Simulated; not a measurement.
Geometry relaxation, with input and output: CoW3Si6 (part 1 of 3)

CoW3Si6 (slab, 10 atoms in the cell), computed with DFT PBEsol, scalar-relativistic, plane waves, PAW, spin-polarised.

The structure derives from an entry of the Crystallography Open Database. The input holds or restrains some coordinates. Forces given for the steps count only the free coordinates. It belongs to a series of runs on one base structure; here: Co over the place (0/4, 1/4) of the surface cell, its height relaxed. Figures and captions count atoms from 1; the log counts them from 0 in places.

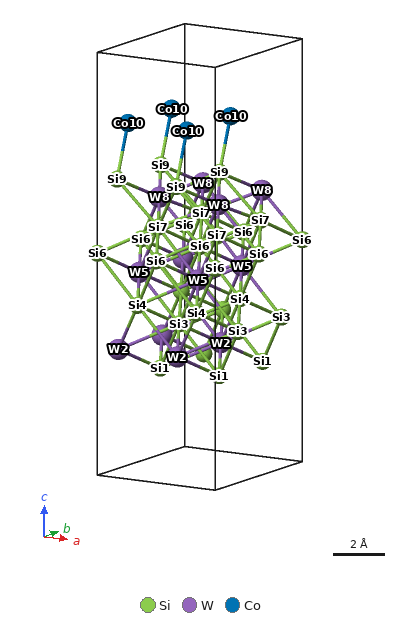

Fig. 1: The starting structure (ball-and-stick view of the 2 × 2 repeat of the cell, with the vacuum cut short, seen slightly off an axis; atoms are numbered from 1 in the order of the input). An atom can appear more than once, as a periodic image.

**Input**
```yaml
crystal:
  lattice:
    - [3.2024995635, 0.0, 0.0]
    - [-1.6012497817, 4.2232001595, 0.0]
    - [0.0, 0.0, 26.9092506126]
  atoms:
    - { symbol: Si, position: [0.4301706655, 0.8603413311, 0.3158765037] }
    - { symbol: W, position: [0.1437589316, 0.2875178631, 0.3527131645] }
    - { symbol: Si, position: [0.8573471976, 0.7146943951, 0.3895498253] }
    - { symbol: Si, position: [0.573929597, 0.1478591941, 0.4260013976] }
    - { symbol: W, position: [0.2864726649, 0.5728754144, 0.4627559927] }
    - { symbol: Si, position: [0.0007512549, 0.0014566059, 0.5000789032] }
    - { symbol: Si, position: [0.7148788123, 0.4290563272, 0.5379624458] }
    - { symbol: W, position: [0.4249674016, 0.8495558663, 0.5702575823] }
    - { symbol: Si, position: [0.1348209277, 0.2685091655, 0.6061027531] }
    - { symbol: Co, position: [0.1348209277, 0.5185091655, 0.6841428304], spin: 3.0 }
basis:
  ecutwfc: 420
kpoints:
  mp_grid: { grid: [10, 7, 1] }
hamiltonian:
  xc: pbesol
scf:
  occupations: { method: gaussian, width: 0.1 }
output:
  forces: true
  eigenvalues: true
  populations: true
  write_density: true
  write_potential: true
  elf: true
  volumetric_format: npy
magnetization:
  spin_polarized: true
relax:
  adjacent_minimum: "off"
  f_tol: 0.02
  max_steps: 25
  constraints: [{ sites: [0, 1, 2, 3, 4, 5, 6, 7, 8] }, { site: 9, fix: xy }]
efield:
  axis: 3
  dipole_correction: true
  ramp_width: 0.04
```

Command:
```bash
dft run input.yaml --threads 2 --pin off --max-ram 5120MiB --backend cpu --events-out ev --progress --plain --runs-dir out
```

**The program's output**
```
Engine: dft, x86_64-unknown-linux-gnu
Pseudopotentials: kind: paw
Pseudopotential: Si, paw, valence charge 4, recommended cutoff 420 eV (normal), Si.paw
Pseudopotential: W, paw, valence charge 14, recommended cutoff 420 eV (normal), W.paw
Pseudopotential: Co, paw, valence charge 17, recommended cutoff 420 eV (normal), Co.paw
Functional definition: PBEsol
  exchange = pbesol_x
  correlation = pbesol_c
Crystal: 10 atoms, lattice volume = 363.942 Å³
Basis set: ecut = 420 eV, 7159 PW (Γ), exchange–correlation on 48×64×360 points (8 copies of the dense FFT grid, shifted against one another)
Bands: 53, of which v1, the nominal top of the filled ones, is band 42 counted from 1 (41 counted from 0)
Symmetry: 1 space group operations
k-points: 36 of 70 (time reversal used)
Non-local potential: Si, projectors of the file, l = 0: 2, l = 1: 2, l = 2: 2
Non-local potential: W, projectors of the file, l = 0: 3, l = 1: 2, l = 2: 2, l = 3: 1
Non-local potential: Co, projectors of the file, l = 0: 3, l = 1: 2, l = 2: 3, l = 3: 1
PAW form: soft (Blöchl's): semilocal exchange-correlation on the pseudo side does not see the compensation charge
PAW frozen core: Si, regenerated for the run's functional, and the local potential with it (the file was generated under x = pbe(κ = 0.804, μ = 0.2195149727645171), c = pbe(β = 0.06672455060314922))
PAW frozen core: W, regenerated for the run's functional, and the local potential with it (the file was generated under x = pbe(κ = 0.804, μ = 0.2195149727645171), c = pbe(β = 0.06672455060314922))
PAW frozen core: Co, regenerated for the run's functional, and the local potential with it (the file was generated under x = pbe(κ = 0.804, μ = 0.2195149727645171), c = pbe(β = 0.06672455060314922))
PAW one-centre angular grid: Si, 110 points (default); XC on 64 Gauss nodes
PAW one-centre angular grid: W, 590 points (default); XC on 64 Gauss nodes
PAW one-centre angular grid: Co, 590 points (default); XC on 64 Gauss nodes
Initial density: superposition of atomic densities (neutral atoms: chi_scale 0, normalization atom)
Starting moments: Σ|m| = 3 μB on 1 of 10 sites
Initial wavefunctions: pseudopotential atomic-orbital guess
Functional: x = pbesol(κ = 0.804, μ = 0.12345679012345678), c = pbesol(β = 0.046)
SCF iter   1: F=—  HF=-39591.615264 eV  |F-HF|=—  |Δ(HF+E_count)|=         —  Δρ=1.89e-2 (↑1.68e-2 ↓1.89e-2)  dr2=5.05e1  dr2_m=6.83e-2  M=2.740 μB ∫|m|=3.022 μB  β_m=1.00  ethr=3.10e-3  p=-0.000 e·Å  D=-4.48e-8 V/Å  ΔV_dip=0.00 eV  dr2_dipole=1.29e1  V_vac-E_F(+/−)=7.18/7.18 eV  ⟨swp⟩=12.0  Hψ=22946  notcnv=0
Mixer restart at iter 1: flushing history
efield: sawtooth ramp at fractional position 0.9800 (placed from the atoms, in the widest stretch of the axis that holds none; the zero of the levels goes with the place), width 0.0400; the density the first Hamiltonian is built on has a dipole p = -0.000 e·Å; the dipole correction subtracts the counter field D = -4.48e-8 V/Å, which shifts the + side's vacuum level by +0.00 eV against the − side's; the planar-averaged density in the ramp window peaks in size at 4.2e-6 e/Å³
preconditioner: auto → LDOS  [metal: Δε(μ)=0.007 eV  Ē_g=6.648 eV  σ=0.100 eV  W_gap=0.04  n_scr=56 (ndim 8)  ℏωp=13.9 eV  f_vac=0.507  D(μ)=9.70/eV (n_scr^D=64)]
spin=Collinear: LDOS preconditioning applied to the charge; magnetization (m = ρ↑ − ρ↓) channel mixes plain (no charge-response kernel on spin).
SCF iter   2: F=—  HF=-39589.480648 eV  |F-HF|=—  |Δ(HF+E_count)|=    2.13e0  Δρ=1.65e-2 (↑1.65e-2 ↓1.11e-2)  dr2=2.22e1  dr2_m=7.61e-2  M=2.516 μB ∫|m|=2.893 μB  β_m=0.50  ethr=3.10e-3  p=0.062 e·Å  D=3.10e-2 V/Å  ΔV_dip=-0.83 eV  dr2_dipole=5.07e0  V_vac-E_F(+/−)=5.76/6.60 eV  ⟨swp⟩=3.7  Hψ=7309  notcnv=0  defer=237
density mixer auto → msr1: a metal under ldos (density of states about μ 1.27 of a free-electron gas's, 56 screened modes)
SCF iter   3: F=—  HF=-39588.390753 eV  |F-HF|=—  |Δ(HF+E_count)|=    1.09e0  Δρ=1.24e-2 (↑1.16e-2 ↓1.24e-2)  dr2=1.91e0  dr2_m=4.23e-1  M=2.124 μB ∫|m|=2.477 μB  β_m=0.75  ethr=3.10e-3  p=0.154 e·Å  D=7.67e-2 V/Å  ΔV_dip=-2.07 eV  dr2_dipole=1.39e0  V_vac-E_F(+/−)=3.47/5.54 eV  ⟨swp⟩=5.7  Hψ=8269  notcnv=0  defer=265
SCF iter   4: F=—  HF=-39588.634416 eV  |F-HF|=—  |Δ(HF+E_count)|=   2.44e-1  Δρ=7.86e-3 (↑7.86e-3 ↓4.13e-3)  dr2=4.57e-1  dr2_m=7.31e-2  M=2.136 μB ∫|m|=2.425 μB  β_m=0.72  ethr=2.30e-3  p=0.055 e·Å  D=2.74e-2 V/Å  ΔV_dip=-0.74 eV  dr2_dipole=1.39e-1  V_vac-E_F(+/−)=4.41/5.15 eV  ⟨swp⟩=3.9  Hψ=6029  notcnv=0  defer=262
SCF iter   5: F=—  HF=-39588.635730 eV  |F-HF|=—  |Δ(HF+E_count)|=   1.31e-3  Δρ=3.79e-3 (↑2.71e-3 ↓3.79e-3)  dr2=5.85e-1  dr2_m=1.90e-2  M=2.091 μB ∫|m|=2.325 μB  β_m=0.86  ethr=5.50e-4  p=0.035 e·Å  D=1.76e-2 V/Å  ΔV_dip=-0.47 eV  dr2_dipole=3.81e-1  V_vac-E_F(+/−)=4.59/5.06 eV  ⟨swp⟩=2.6  Hψ=6157  notcnv=0  defer=261
SCF iter   6: F=—  HF=-39588.657928 eV  |F-HF|=—  |Δ(HF+E_count)|=   2.22e-2  Δρ=1.97e-3 (↑1.29e-3 ↓1.97e-3)  dr2=9.80e-2  dr2_m=2.62e-3  M=2.018 μB ∫|m|=2.226 μB  β_m=0.83  ethr=5.50e-4  p=0.065 e·Å  D=3.25e-2 V/Å  ΔV_dip=-0.88 eV  dr2_dipole=1.69e-3  V_vac-E_F(+/−)=4.09/4.97 eV  ⟨swp⟩=2.7  Hψ=5385  notcnv=0  defer=267
SCF iter   7: F=—  HF=-39588.654591 eV  |F-HF|=—  |Δ(HF+E_count)|=         —  Δρ=1.04e-3 (↑5.76e-4 ↓1.04e-3)  dr2=1.07e-2  dr2_m=8.22e-4  M=2.027 μB ∫|m|=2.230 μB  β_m=0.83  ethr=1.18e-4  p=0.070 e·Å  D=3.48e-2 V/Å  ΔV_dip=-0.94 eV  dr2_dipole=1.32e-4  V_vac-E_F(+/−)=4.09/5.02 eV  ⟨swp⟩=2.3  Hψ=6307  notcnv=0  defer=262
SCF iter   8: F=—  HF=-39588.655617 eV  |F-HF|=—  |Δ(HF+E_count)|=   1.03e-3  Δρ=5.96e-4 (↑3.36e-4 ↓5.96e-4)  dr2=2.58e-3  dr2_m=3.17e-4  M=2.032 μB ∫|m|=2.237 μB  β_m=0.82  ethr=1.28e-5  p=0.075 e·Å  D=3.75e-2 V/Å  ΔV_dip=-1.01 eV  dr2_dipole=3.63e-4  V_vac-E_F(+/−)=4.04/5.05 eV  ⟨swp⟩=2.7  Hψ=7521  notcnv=0  defer=263
SCF iter   9: F=—  HF=-39588.655888 eV  |F-HF|=—  |Δ(HF+E_count)|=   2.71e-4  Δρ=5.00e-4 (↑1.42e-4 ↓5.00e-4)  dr2=1.14e-3  dr2_m=1.99e-4  M=2.029 μB ∫|m|=2.236 μB  β_m=0.86  ethr=3.10e-6  p=0.075 e·Å  D=3.72e-2 V/Å  ΔV_dip=-1.00 eV  dr2_dipole=2.79e-5  V_vac-E_F(+/−)=4.05/5.05 eV  ⟨swp⟩=2.5  Hψ=7035  notcnv=0  defer=263
SCF iter  10: F=—  HF=-39588.656256 eV  |F-HF|=—  |Δ(HF+E_count)|=   3.68e-4  Δρ=3.26e-4 (↑1.66e-4 ↓3.26e-4)  dr2=9.44e-4  dr2_m=8.77e-5  M=2.027 μB ∫|m|=2.237 μB  β_m=0.78  ethr=1.37e-6  p=0.076 e·Å  D=3.76e-2 V/Å  ΔV_dip=-1.01 eV  dr2_dipole=3.79e-5  V_vac-E_F(+/−)=4.04/5.05 eV  ⟨swp⟩=2.4  Hψ=7046  notcnv=0  defer=263
SCF iter  11: F=—  HF=-39588.656431 eV  |F-HF|=—  |Δ(HF+E_count)|=   1.75e-4  Δρ=2.18e-4 (↑4.11e-5 ↓2.18e-4)  dr2=1.19e-4  dr2_m=4.25e-5  M=2.026 μB ∫|m|=2.238 μB  β_m=0.89  ethr=1.14e-6  p=0.077 e·Å  D=3.81e-2 V/Å  ΔV_dip=-1.03 eV  dr2_dipole=2.74e-5  V_vac-E_F(+/−)=4.02/5.05 eV  ⟨swp⟩=2.5  Hψ=7109  notcnv=0  defer=263
SCF iter  12: F=—  HF=-39588.656605 eV  |F-HF|=—  |Δ(HF+E_count)|=   1.74e-4  Δρ=2.29e-4 (↑5.35e-5 ↓2.29e-4)  dr2=1.62e-4  dr2_m=4.04e-5  M=2.022 μB ∫|m|=2.237 μB  β_m=0.81  ethr=1.43e-7  p=0.076 e·Å  D=3.79e-2 V/Å  ΔV_dip=-1.02 eV  dr2_dipole=1.88e-6  V_vac-E_F(+/−)=4.03/5.05 eV  ⟨swp⟩=2.8  Hψ=7609  notcnv=0  defer=263
SCF iter  13: F=—  HF=-39588.656676 eV  |F-HF|=—  |Δ(HF+E_count)|=   7.12e-5  Δρ=1.01e-4 (↑3.73e-5 ↓1.01e-4)  dr2=3.59e-5  dr2_m=9.41e-6  M=2.022 μB ∫|m|=2.237 μB  β_m=0.90  ethr=1.43e-7  p=0.076 e·Å  D=3.78e-2 V/Å  ΔV_dip=-1.02 eV  dr2_dipole=1.01e-7  V_vac-E_F(+/−)=4.03/5.05 eV  ⟨swp⟩=2.3  Hψ=6950  notcnv=0  defer=263
SCF iter  14: F=—  HF=-39588.656716 eV  |F-HF|=—  |Δ(HF+E_count)|=   4.00e-5  Δρ=7.95e-5 (↑2.63e-5 ↓7.95e-5)  dr2=2.71e-5  dr2_m=4.86e-6  M=2.020 μB ∫|m|=2.236 μB  β_m=0.95  ethr=4.32e-8  p=0.076 e·Å  D=3.78e-2 V/Å  ΔV_dip=-1.02 eV  dr2_dipole=2.00e-6  V_vac-E_F(+/−)=4.03/5.05 eV  ⟨swp⟩=3.0  Hψ=7845  notcnv=0  defer=263
SCF iter  15: F=—  HF=-39588.656727 eV  |F-HF|=—  |Δ(HF+E_count)|=   1.14e-5  Δρ=5.26e-5 (↑1.93e-5 ↓5.26e-5)  dr2=1.19e-5  dr2_m=2.57e-6  M=2.019 μB ∫|m|=2.236 μB  β_m=0.98  ethr=3.26e-8  p=0.076 e·Å  D=3.78e-2 V/Å  ΔV_dip=-1.02 eV  dr2_dipole=8.70e-9  V_vac-E_F(+/−)=4.03/5.05 eV  ⟨swp⟩=2.3  Hψ=7052  notcnv=0  defer=263
SCF iter  16: F=-39588.656729 eV  HF=-39588.656736 eV  |F-HF|=7.31e-6  |Δ(HF+E_count)|=   8.86e-6  Δρ=4.81e-5 (↑1.33e-5 ↓4.81e-5)  dr2=9.79e-6  dr2_m=1.63e-6  M=2.019 μB ∫|m|=2.236 μB  ethr=1.20e-8  p=0.076 e·Å  D=3.78e-2 V/Å  ΔV_dip=-1.02 eV  dr2_dipole=7.83e-7  V_vac-E_F(+/−)=4.03/5.05 eV  ⟨swp⟩=31.0  Hψ=47544  notcnv=0
SCF 1 converged in 16 iterations: F = -39588.656729 eV  dr2 = 9.79e-6
  greatest PAW one-centre occupation: 1.004 electrons in one spin orbital (limit 2), on the Co atom at site 9 (counted from 0), in its partial waves of l = 1
relax step   1: F+E_penalty+E_count = -39588.65672861 eV  Δ(F+E_penalty+E_count) = +0.000e0 eV  max|allowed force component| = 1.553e0 eV/Å  Δτ_max = 0.0000 Å  (16 SCF iters, dr2 threshold 1.00e-5 eV, accepted)
Initial density: handed on by an earlier stage of this run
Starting moments: Σ|m| = 3 μB on 1 of 10 sites; this step starts from the density that it was given
Initial wavefunctions: those handed on with the density
iter 1 solved again at ethr=8.77e-4 eV; its pass at ethr=3.10e-3 eV (dr2=7.28e-1 eV) is discarded
```

Cost: the PBEsol relaxation behind this (10 atoms in its input) needed 5 min of wall time on 2 threads of Intel Xeon 6975P-C (Granite Rapids), with a peak memory of 1.4 GiB. The host was shared, and the program was a development build.
